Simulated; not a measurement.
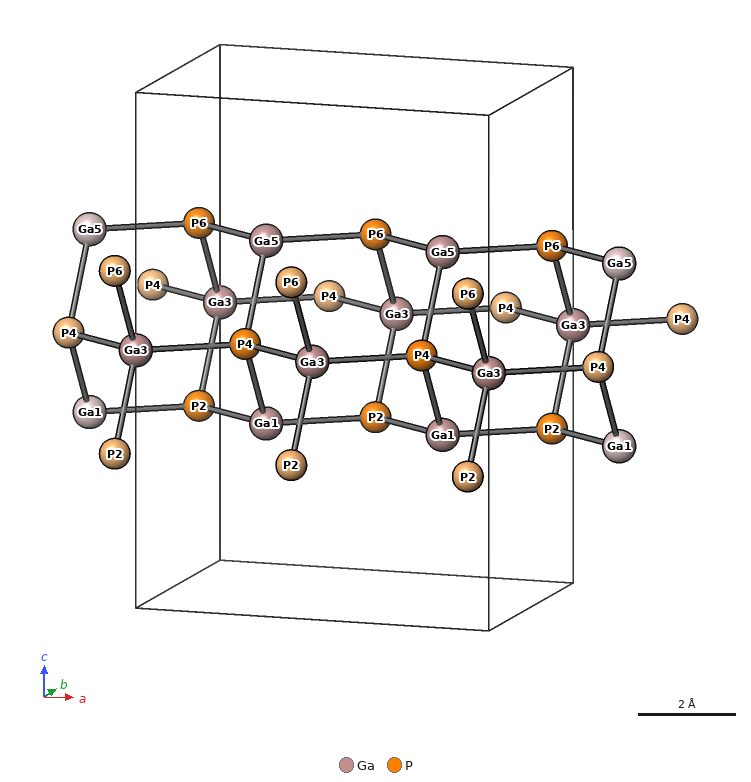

Figure 1. The starting structure (ball-and-stick view of the 2 × 1 repeat of the cell, with the vacuum cut short, seen slightly off an axis; neighbours outside the cell are drawn fainter; atoms are numbered from 1 in the order of the input). Near neighbours in the crystal (not all of them lie inside the picture): Ga has 3 P at 2.35 Å; P has 3 Ga at 2.35 Å; Ga has 4 P at 2.35 Å; P has 4 Ga at 2.35 Å.

# GaP: geometry relaxation (part 1 of 2)

The run: geometry relaxation of GaP (slab, 6 atoms in the cell). Method and program: DFT PBEsol, scalar-relativistic, plane waves, PAW, no spin polarisation.

The structure derives from an entry of the Crystallography Open Database. Figures and captions count atoms from 1; the log counts them from 0 in places.

## Input
```yaml
crystal:
  lattice:
    - [3.845565012, 0.0, 0.0]
    - [0.0, 5.438450195, 0.0]
    - [0.0, 0.0, 18.845565012]
  atoms:
    - { symbol: Ga, position: [0.5, 0.5, 0.397971618] }
    - { symbol: P, position: [0.0, 0.75, 0.397971618] }
    - { symbol: Ga, position: [0.0, 0.0, 0.5] }
    - { symbol: P, position: [0.5, 0.25, 0.5] }
    - { symbol: Ga, position: [0.5, 0.5, 0.602028382] }
    - { symbol: P, position: [0.0, 0.75, 0.602028382] }
basis:
  ecutwfc: 420
kpoints:
  mp_grid: { grid: [7, 5, 1] }
hamiltonian:
  xc: pbesol
scf:
  occupations: { method: gaussian, width: 0.05 }
output:
  forces: true
  eigenvalues: true
  write_density: true
  write_potential: true
  elf: true
  volumetric_format: npy
relax:
  adjacent_minimum: "off"
  f_tol: 0.02
  max_steps: 60
efield:
  axis: 3
  dipole_correction: true
```

Command:
```bash
dft run input.yaml --threads 1 --pin off --max-ram 2560MiB --backend cpu --events-out ev --progress --plain --runs-dir out
```

## The program's output
```
Engine: dft, aarch64-unknown-linux-gnu
Pseudopotentials: kind: paw
Pseudopotential: Ga, paw, valence charge 13, recommended cutoff 420 eV (normal), Ga.paw
Pseudopotential: P, paw, valence charge 5, recommended cutoff 420 eV (normal), P.paw
Functional definition: PBEsol
  exchange = pbesol_x
  correlation = pbesol_c
Crystal: 6 atoms, lattice volume = 394.135 Å³
Basis set: ecut = 420 eV, 7705 PW (Γ), exchange–correlation on 54×80×256 points (8 copies of the dense FFT grid, shifted against one another)
Bands: 33, of which v1, the nominal top of the filled ones, is band 27 counted from 1 (26 counted from 0)
Symmetry: 2 space group operations
k-points: 12 of 35 (time reversal used)
Non-local potential: Ga, projectors of the file, l = 0: 2, l = 1: 2, l = 2: 3, l = 3: 1
Non-local potential: P, projectors of the file, l = 0: 2, l = 1: 2, l = 2: 2
PAW form: soft (Blöchl's): semilocal exchange-correlation on the pseudo side does not see the compensation charge
PAW frozen core: Ga, regenerated for the run's functional, and the local potential with it (the file was generated under x = pbe(κ = 0.804, μ = 0.2195149727645171), c = pbe(β = 0.06672455060314922))
PAW frozen core: P, regenerated for the run's functional, and the local potential with it (the file was generated under x = pbe(κ = 0.804, μ = 0.2195149727645171), c = pbe(β = 0.06672455060314922))
PAW one-centre angular grid: Ga, 590 points (default); XC on 64 Gauss nodes
PAW one-centre angular grid: P, 110 points (default); XC on 64 Gauss nodes
Initial density: superposition of atomic densities (neutral atoms: chi_scale 0, normalization atom), corrected by the library's trained network
Initial wavefunctions: pseudopotential atomic-orbital guess
Functional: x = pbesol(κ = 0.804, μ = 0.12345679012345678), c = pbesol(β = 0.046)
SCF iter   1: F=—  HF=-13448.421104 eV  |F-HF|=—  |Δ(HF+E_count)|=         —  Δρ=2.51e-3  dr2=7.00e-2  ethr=1.77e-3  p=0.000 e·Å  D=2.50e-14 V/Å  ΔV_dip=-0.00 eV  dr2_dipole=3.76e-9  V_vac-E_F(+/−)=4.75/4.75 eV  ⟨swp⟩=10.9  Hψ=2395  notcnv=0
efield: sawtooth ramp at fractional position 0.9500 (placed from the atoms, in the widest stretch of the axis that holds none; the zero of the levels goes with the place), width 0.1000; the density the first Hamiltonian is built on has a dipole p = 0.000 e·Å; the dipole correction subtracts the counter field D = 2.50e-14 V/Å, which shifts the + side's vacuum level by -0.00 eV against the − side's; the planar-averaged density in the ramp window peaks in size at 8.8e-6 e/Å³
preconditioner: auto → LDOS  [insulator: Δε(μ)=0.067 eV  Ē_g=13.066 eV  σ=0.050 eV  W_gap=0.66  n_scr=42 (ndim 8)  ℏωp=13.7 eV  f_vac=0.607  D(μ)=4.42/eV (n_scr^D=18)  ε∞_Penn≈2.1  β→1.0]
SCF iter   2: F=—  HF=-13448.411525 eV  |F-HF|=—  |Δ(HF+E_count)|=   9.58e-3  Δρ=1.55e-3  dr2=1.59e-2  ethr=1.30e-4  p=-0.000 e·Å  D=-1.60e-5 V/Å  ΔV_dip=0.00 eV  dr2_dipole=1.43e-8  V_vac-E_F(+/−)=4.87/4.87 eV  ⟨swp⟩=3.9  Hψ=930  notcnv=0  defer=13
SCF iter   3: F=—  HF=-13448.408638 eV  |F-HF|=—  |Δ(HF+E_count)|=   2.89e-3  Δρ=4.48e-4  dr2=2.75e-3  ethr=2.94e-5  p=-0.000 e·Å  D=-7.74e-6 V/Å  ΔV_dip=0.00 eV  dr2_dipole=1.08e-9  V_vac-E_F(+/−)=4.85/4.85 eV  ⟨swp⟩=2.0  Hψ=585  notcnv=0  defer=13
SCF iter   4: F=—  HF=-13448.408147 eV  |F-HF|=—  |Δ(HF+E_count)|=   4.91e-4  Δρ=1.75e-4  dr2=2.85e-4  ethr=5.09e-6  p=-0.000 e·Å  D=-3.30e-6 V/Å  ΔV_dip=0.00 eV  dr2_dipole=2.47e-10  V_vac-E_F(+/−)=4.88/4.88 eV  ⟨swp⟩=2.0  Hψ=490  notcnv=0  defer=13
SCF iter   5: F=—  HF=-13448.408130 eV  |F-HF|=—  |Δ(HF+E_count)|=   1.70e-5  Δρ=7.94e-5  dr2=6.21e-5  ethr=5.27e-7  p=-0.000 e·Å  D=-1.11e-6 V/Å  ΔV_dip=0.00 eV  dr2_dipole=9.04e-12  V_vac-E_F(+/−)=4.89/4.89 eV  ⟨swp⟩=2.9  Hψ=788  notcnv=0  defer=13
iter 6 did not close the SCF: its close was put off until two iterations running show no level that it waits for move by more than its bar (scf_convergence_deferred on its scf_iter line)
SCF iter   6: F=-13448.408123 eV  HF=-13448.408127 eV  |F-HF|=3.57e-6  |Δ(HF+E_count)|=   2.96e-6  Δρ=3.39e-5  dr2=5.23e-6  ethr=1.85e-8  p=0.000 e·Å  D=2.10e-7 V/Å  ΔV_dip=-0.00 eV  dr2_dipole=4.07e-10  V_vac-E_F(+/−)=4.90/4.90 eV  ⟨swp⟩=19.0  Hψ=4468  notcnv=0
SCF iter   7: F=-13448.408126 eV  HF=-13448.408127 eV  |F-HF|=3.72e-7  |Δ(HF+E_count)|=   9.97e-9  Δρ=1.36e-5  dr2=8.47e-7  ethr=9.68e-9  p=0.000 e·Å  D=4.67e-7 V/Å  ΔV_dip=-0.00 eV  dr2_dipole=1.15e-12  V_vac-E_F(+/−)=4.90/4.90 eV  ⟨swp⟩=11.1  Hψ=3613  notcnv=0
SCF 1 converged in 7 iterations: F = -13448.408126 eV  dr2 = 8.47e-7
  greatest PAW one-centre occupation: 0.995 electrons in one spin orbital (limit 2), on the Ga atom at site 0 (counted from 0), in its partial waves of l = 2
relax step   1: F+E_penalty+E_count = -13448.40812645 eV  Δ(F+E_penalty+E_count) = +0.000e0 eV  max|allowed force component| = 1.376e0 eV/Å  Δτ_max = 0.0000 Å  (7 SCF iters, dr2 threshold 1.00e-5 eV, accepted)
Initial density: handed on by an earlier stage of this run
Initial wavefunctions: those handed on with the density
iter 1 solved again at ethr=2.56e-4 eV; its pass at ethr=3.10e-3 eV (dr2=1.38e-1 eV) is discarded
SCF iter   1: F=—  HF=-13449.493418 eV  |F-HF|=—  |Δ(HF+E_count)|=         —  Δρ=7.71e-3  dr2=1.37e-1  ethr=2.56e-4  p=0.000 e·Å  D=4.67e-7 V/Å  ΔV_dip=-0.00 eV  dr2_dipole=8.30e-12  V_vac-E_F(+/−)=4.81/4.81 eV  ⟨swp⟩=1.3  Hψ=2144  notcnv=0  defer=15
efield: sawtooth ramp at fractional position 0.9500 (handed on by an earlier solve), width 0.1000; the density the first Hamiltonian is built on has a dipole p = 0.000 e·Å; the dipole correction subtracts the counter field D = 4.67e-7 V/Å, which shifts the + side's vacuum level by -0.00 eV against the − side's; the planar-averaged density in the ramp window peaks in size at 8.0e-6 e/Å³
preconditioner: auto → Resta (q_TF=auto, 1.959 Å⁻¹)  ε∞=2.1  [insulator: Δε(μ)=0.880 eV  Ē_g=13.201 eV  σ=0.050 eV  W_gap=1.00  n_scr=42 (ndim 8)  ℏωp=13.7 eV  f_vac=0.611  D(μ)=0.00/eV (n_scr^D=0)  ε∞_Penn≈2.1  vacuum switching on, ρ_ref=1.3e-2 e/Å³]
SCF iter   2: F=—  HF=-13449.463233 eV  |F-HF|=—  |Δ(HF+E_count)|=   3.02e-2  Δρ=3.58e-3  dr2=2.04e-2  ethr=2.54e-4  p=-0.000 e·Å  D=-3.75e-7 V/Å  ΔV_dip=0.00 eV  dr2_dipole=2.28e-13  V_vac-E_F(+/−)=4.88/4.88 eV  ⟨swp⟩=3.0  Hψ=592  notcnv=0  defer=15
SCF iter   3: F=—  HF=-13449.460945 eV  |F-HF|=—  |Δ(HF+E_count)|=   2.29e-3  Δρ=9.23e-4  dr2=3.05e-3  ethr=3.79e-5  p=-0.000 e·Å  D=-4.95e-7 V/Å  ΔV_dip=0.00 eV  dr2_dipole=1.50e-12  V_vac-E_F(+/−)=4.90/4.90 eV  ⟨swp⟩=3.0  Hψ=762  notcnv=0  defer=15
SCF iter   4: F=—  HF=-13449.460618 eV  |F-HF|=—  |Δ(HF+E_count)|=   3.27e-4  Δρ=1.95e-4  dr2=2.35e-4  ethr=5.64e-6  p=-0.000 e·Å  D=-8.10e-8 V/Å  ΔV_dip=0.00 eV  dr2_dipole=1.64e-13  V_vac-E_F(+/−)=4.93/4.93 eV  ⟨swp⟩=2.0  Hψ=715  notcnv=0  defer=15
SCF iter   5: F=-13449.460604 eV  HF=-13449.460594 eV  |F-HF|=9.60e-6  |Δ(HF+E_count)|=   2.44e-5  Δρ=7.30e-5  dr2=1.64e-5  ethr=1.85e-7  p=-0.000 e·Å  D=-1.49e-7 V/Å  ΔV_dip=0.00 eV  dr2_dipole=2.39e-12  V_vac-E_F(+/−)=4.92/4.92 eV  ⟨swp⟩=19.2  Hψ=4819  notcnv=0
SCF 2 converged in 5 iterations: F = -13449.460604 eV  dr2 = 1.64e-5
  greatest PAW one-centre occupation: 0.995 electrons in one spin orbital (limit 2), on the Ga atom at site 4 (counted from 0), in its partial waves of l = 2
relax step   2: F+E_penalty+E_count = -13449.46060355 eV  Δ(F+E_penalty+E_count) = -1.052e0 eV  max|allowed force component| = 8.329e-1 eV/Å  Δτ_max = 0.1961 Å  (5 SCF iters, dr2 threshold 1.00e-4 eV, accepted)
SCF iter   1: F=—  HF=-13449.708903 eV  |F-HF|=—  |Δ(HF+E_count)|=         —  Δρ=6.08e-3  dr2=6.67e-2  ethr=1.41e-3  p=-0.000 e·Å  D=-1.49e-7 V/Å  ΔV_dip=0.00 eV  dr2_dipole=6.38e-11  V_vac-E_F(+/−)=5.03/5.03 eV  ⟨swp⟩=6.2  Hψ=1558  notcnv=0  defer=11
efield: sawtooth ramp at fractional position 0.9500 (handed on by an earlier solve), width 0.1000; the density the first Hamiltonian is built on has a dipole p = -0.000 e·Å; the dipole correction subtracts the counter field D = -1.49e-7 V/Å, which shifts the + side's vacuum level by +0.00 eV against the − side's; the planar-averaged density in the ramp window peaks in size at 2.0e-6 e/Å³
preconditioner: auto → Resta (q_TF=auto, 1.959 Å⁻¹)  ε∞=2.1  [insulator: Δε(μ)=0.526 eV  Ē_g=13.267 eV  σ=0.050 eV  W_gap=1.00  n_scr=42 (ndim 8)  ℏωp=13.7 eV  f_vac=0.620  D(μ)=0.00/eV (n_scr^D=0)  ε∞_Penn≈2.1  vacuum switching on, ρ_ref=1.3e-2 e/Å³]
SCF iter   2: F=—  HF=-13449.700410 eV  |F-HF|=—  |Δ(HF+E_count)|=   8.49e-3  Δρ=2.91e-3  dr2=1.64e-2  ethr=1.23e-4  p=-0.000 e·Å  D=-1.53e-6 V/Å  ΔV_dip=0.00 eV  dr2_dipole=6.59e-10  V_vac-E_F(+/−)=5.04/5.04 eV  ⟨swp⟩=2.2  Hψ=595  notcnv=0  defer=16
SCF iter   3: F=—  HF=-13449.701542 eV  |F-HF|=—  |Δ(HF+E_count)|=   1.13e-3  Δρ=7.08e-4  dr2=6.88e-3  ethr=3.03e-5  p=0.000 e·Å  D=1.23e-5 V/Å  ΔV_dip=-0.00 eV  dr2_dipole=1.42e-8  V_vac-E_F(+/−)=5.15/5.15 eV  ⟨swp⟩=2.2  Hψ=613  notcnv=0  defer=16
SCF iter   4: F=—  HF=-13449.700312 eV  |F-HF|=—  |Δ(HF+E_count)|=   1.23e-3  Δρ=1.79e-4  dr2=1.52e-4  ethr=1.27e-5  p=-0.000 e·Å  D=-1.02e-5 V/Å  ΔV_dip=0.00 eV  dr2_dipole=9.88e-9  V_vac-E_F(+/−)=5.12/5.12 eV  ⟨swp⟩=2.7  Hψ=637  notcnv=0  defer=16
SCF iter   5: F=-13449.700394 eV  HF=-13449.700399 eV  |F-HF|=5.06e-6  |Δ(HF+E_count)|=   8.61e-5  Δρ=5.74e-5  dr2=1.95e-5  ethr=8.03e-8  p=0.000 e·Å  D=3.43e-5 V/Å  ΔV_dip=-0.00 eV  dr2_dipole=1.05e-7  V_vac-E_F(+/−)=5.12/5.12 eV  ⟨swp⟩=19.1  Hψ=4532  notcnv=0
SCF 3 converged in 5 iterations: F = -13449.700394 eV  dr2 = 1.95e-5
relax step   3: F+E_penalty+E_count = -13449.70039355 eV  Δ(F+E_penalty+E_count) = -2.398e-1 eV  max|allowed force component| = 4.332e-1 eV/Å  Δτ_max = 0.1949 Å  (5 SCF iters, dr2 threshold 4.34e-5 eV, accepted)
SCF iter   1: F=—  HF=-13449.714969 eV  |F-HF|=—  |Δ(HF+E_count)|=         —  Δρ=1.31e-3  dr2=7.43e-3  ethr=5.03e-5  p=0.000 e·Å  D=3.43e-5 V/Å  ΔV_dip=-0.00 eV  dr2_dipole=1.34e-7  V_vac-E_F(+/−)=5.15/5.15 eV  ⟨swp⟩=4.0  Hψ=1184  notcnv=0  defer=16
efield: sawtooth ramp at fractional position 0.9500 (handed on by an earlier solve), width 0.1000; the density the first Hamiltonian is built on has a dipole p = 0.000 e·Å; the dipole correction subtracts the counter field D = 3.43e-5 V/Å, which shifts the + side's vacuum level by -0.00 eV against the − side's; the planar-averaged density in the ramp window peaks in size at 3.6e-6 e/Å³
preconditioner: auto → Resta (q_TF=auto, 1.959 Å⁻¹)  ε∞=2.1  [insulator: Δε(μ)=0.437 eV  Ē_g=13.274 eV  σ=0.050 eV  W_gap=1.00  n_scr=42 (ndim 8)  ℏωp=13.7 eV  f_vac=0.619  D(μ)=0.00/eV (n_scr^D=0)  ε∞_Penn≈2.1  vacuum switching on, ρ_ref=1.3e-2 e/Å³]
SCF iter   2: F=—  HF=-13449.713134 eV  |F-HF|=—  |Δ(HF+E_count)|=   1.83e-3  Δρ=5.79e-4  dr2=7.28e-4  ethr=1.38e-5  p=-0.000 e·Å  D=-5.73e-5 V/Å  ΔV_dip=0.00 eV  dr2_dipole=2.39e-7  V_vac-E_F(+/−)=5.15/5.15 eV  ⟨swp⟩=2.0  Hψ=589  notcnv=0  defer=16
SCF iter   3: F=—  HF=-13449.713046 eV  |F-HF|=—  |Δ(HF+E_count)|=   8.75e-5  Δρ=1.91e-4  dr2=1.01e-4  ethr=1.35e-6  p=0.000 e·Å  D=1.30e-4 V/Å  ΔV_dip=-0.00 eV  dr2_dipole=1.70e-6  V_vac-E_F(+/−)=5.15/5.16 eV  ⟨swp⟩=2.0  Hψ=581  notcnv=0  defer=16
SCF iter   4: F=-13449.713003 eV  HF=-13449.713045 eV  |F-HF|=4.21e-5  |Δ(HF+E_count)|=   1.24e-6  Δρ=6.10e-5  dr2=3.61e-5  ethr=9.40e-8  p=-0.001 e·Å  D=-3.03e-4 V/Å  ΔV_dip=0.01 eV  dr2_dipole=7.87e-6  V_vac-E_F(+/−)=5.16/5.16 eV  ⟨swp⟩=20.5  Hψ=4577  notcnv=0
SCF 4 converged in 4 iterations: F = -13449.713003 eV  dr2 = 3.61e-5
relax step   4: F+E_penalty+E_count = -13449.71300296 eV  Δ(F+E_penalty+E_count) = -1.261e-2 eV  max|allowed force component| = 1.928e-1 eV/Å  Δτ_max = 0.0405 Å  (4 SCF iters, dr2 threshold 5.08e-5 eV, accepted)
SCF iter   1: F=—  HF=-13449.715171 eV  |F-HF|=—  |Δ(HF+E_count)|=         —  Δρ=5.15e-4  dr2=1.63e-3  ethr=2.39e-5  p=-0.001 e·Å  D=-3.03e-4 V/Å  ΔV_dip=0.01 eV  dr2_dipole=9.92e-6  V_vac-E_F(+/−)=5.17/5.17 eV  ⟨swp⟩=4.1  Hψ=1142  notcnv=0  defer=16
efield: sawtooth ramp at fractional position 0.9500 (handed on by an earlier solve), width 0.1000; the density the first Hamiltonian is built on has a dipole p = -0.001 e·Å; the dipole correction subtracts the counter field D = -3.03e-4 V/Å, which shifts the + side's vacuum level by +0.01 eV against the − side's; the planar-averaged density in the ramp window peaks in size at 4.6e-6 e/Å³
preconditioner: auto → Resta (q_TF=auto, 1.959 Å⁻¹)  ε∞=2.1  [insulator: Δε(μ)=0.477 eV  Ē_g=13.283 eV  σ=0.050 eV  W_gap=1.00  n_scr=42 (ndim 8)  ℏωp=13.7 eV  f_vac=0.620  D(μ)=0.00/eV (n_scr^D=0)  ε∞_Penn≈2.1  vacuum switching on, ρ_ref=1.3e-2 e/Å³]
SCF iter   2: F=—  HF=-13449.714712 eV  |F-HF|=—  |Δ(HF+E_count)|=   4.59e-4  Δρ=2.35e-4  dr2=1.90e-4  ethr=3.03e-6  p=0.001 e·Å  D=4.84e-4 V/Å  ΔV_dip=-0.01 eV  dr2_dipole=1.76e-5  V_vac-E_F(+/−)=5.15/5.16 eV  ⟨swp⟩=2.0  Hψ=580  notcnv=0  defer=16
SCF iter   3: F=—  HF=-13449.714699 eV  |F-HF|=—  |Δ(HF+E_count)|=   1.34e-5  Δρ=1.27e-4  dr2=1.26e-4  ethr=3.51e-7  p=-0.001 e·Å  D=-5.87e-4 V/Å  ΔV_dip=0.01 eV  dr2_dipole=3.58e-5  V_vac-E_F(+/−)=5.17/5.16 eV  ⟨swp⟩=2.0  Hψ=582  notcnv=0  defer=16
SCF iter   4: F=—  HF=-13449.714689 eV  |F-HF|=—  |Δ(HF+E_count)|=   9.81e-6  Δρ=6.64e-5  dr2=5.35e-5  ethr=2.34e-7  p=0.001 e·Å  D=4.88e-4 V/Å  ΔV_dip=-0.01 eV  dr2_dipole=1.80e-5  V_vac-E_F(+/−)=5.16/5.17 eV  ⟨swp⟩=2.0  Hψ=449  notcnv=0  defer=16
SCF iter   5: F=-13449.714680 eV  HF=-13449.714683 eV  |F-HF|=2.45e-6  |Δ(HF+E_count)|=   6.27e-6  Δρ=2.33e-5  dr2=3.24e-6  ethr=1.36e-8  p=0.000 e·Å  D=1.13e-4 V/Å  ΔV_dip=-0.00 eV  dr2_dipole=5.15e-7  V_vac-E_F(+/−)=5.17/5.17 eV  ⟨swp⟩=18.9  Hψ=4079  notcnv=0
SCF 5 converged in 5 iterations: F = -13449.714680 eV  dr2 = 3.24e-6
relax step   5: F+E_penalty+E_count = -13449.71468038 eV  Δ(F+E_penalty+E_count) = -1.677e-3 eV  max|allowed force component| = 3.450e-2 eV/Å  Δτ_max = 0.0162 Å  (5 SCF iters, dr2 threshold 7.37e-6 eV, accepted)
SCF iter   1: F=—  HF=-13449.715048 eV  |F-HF|=—  |Δ(HF+E_count)|=         —  Δρ=1.58e-4  dr2=8.62e-5  ethr=2.60e-6  p=0.000 e·Å  D=1.13e-4 V/Å  ΔV_dip=-0.00 eV  dr2_dipole=9.61e-7  V_vac-E_F(+/−)=5.17/5.17 eV  ⟨swp⟩=2.0  Hψ=788  notcnv=0  defer=16
efield: sawtooth ramp at fractional position 0.9500 (handed on by an earlier solve), width 0.1000; the density the first Hamiltonian is built on has a dipole p = 0.000 e·Å; the dipole correction subtracts the counter field D = 1.13e-4 V/Å, which shifts the + side's vacuum level by -0.00 eV against the − side's; the planar-averaged density in the ramp window peaks in size at 4.2e-6 e/Å³
preconditioner: auto → Resta (q_TF=auto, 1.959 Å⁻¹)  ε∞=2.1  [insulator: Δε(μ)=0.469 eV  Ē_g=13.278 eV  σ=0.050 eV  W_gap=1.00  n_scr=42 (ndim 8)  ℏωp=13.7 eV  f_vac=0.619  D(μ)=0.00/eV (n_scr^D=0)  ε∞_Penn≈2.1  vacuum switching on, ρ_ref=1.3e-2 e/Å³]
SCF iter   2: F=—  HF=-13449.714925 eV  |F-HF|=—  |Δ(HF+E_count)|=   1.24e-4  Δρ=7.71e-5  dr2=1.62e-5  ethr=1.60e-7  p=-0.000 e·Å  D=-1.32e-4 V/Å  ΔV_dip=0.00 eV  dr2_dipole=1.65e-6  V_vac-E_F(+/−)=5.17/5.17 eV  ⟨swp⟩=2.5  Hψ=686  notcnv=0  defer=16
SCF iter   3: F=—  HF=-13449.714923 eV  |F-HF|=—  |Δ(HF+E_count)|=   1.18e-6  Δρ=3.87e-5  dr2=1.30e-5  ethr=3.01e-8  p=0.000 e·Å  D=2.22e-4 V/Å  ΔV_dip=-0.00 eV  dr2_dipole=4.17e-6  V_vac-E_F(+/−)=5.16/5.17 eV  ⟨swp⟩=2.7  Hψ=583  notcnv=0  defer=16
SCF iter   4: F=—  HF=-13449.714922 eV  |F-HF|=—  |Δ(HF+E_count)|=   1.55e-6  Δρ=1.60e-5  dr2=3.07e-6  ethr=2.41e-8  p=-0.000 e·Å  D=-1.03e-4 V/Å  ΔV_dip=0.00 eV  dr2_dipole=1.01e-6  V_vac-E_F(+/−)=5.17/5.17 eV  ⟨swp⟩=2.0  Hψ=446  notcnv=0  defer=16
SCF iter   5: F=-13449.714921 eV  HF=-13449.714921 eV  |F-HF|=4.46e-8  |Δ(HF+E_count)|=   4.14e-7  Δρ=4.52e-6  dr2=9.24e-8  ethr=1.85e-10  p=-0.000 e·Å  D=-7.80e-6 V/Å  ΔV_dip=0.00 eV  dr2_dipole=1.36e-8  V_vac-E_F(+/−)=5.17/5.17 eV  ⟨swp⟩=16.5  Hψ=3678  notcnv=0
SCF 6 converged in 5 iterations: F = -13449.714921 eV  dr2 = 9.24e-8
relax step   6: F+E_penalty+E_count = -13449.71492135 eV  Δ(F+E_penalty+E_count) = -2.410e-4 eV  max|allowed force component| = 1.678e-3 eV/Å  Δτ_max = 0.0035 Å  (5 SCF iters, accepted)
```

Time and hardware: the PBEsol relaxation behind this (6 atoms in its input) took 2.2 min on one thread of Arm Neoverse V2, with a peak memory of 0.52 GiB. The host was shared with other jobs. The program was a development build.
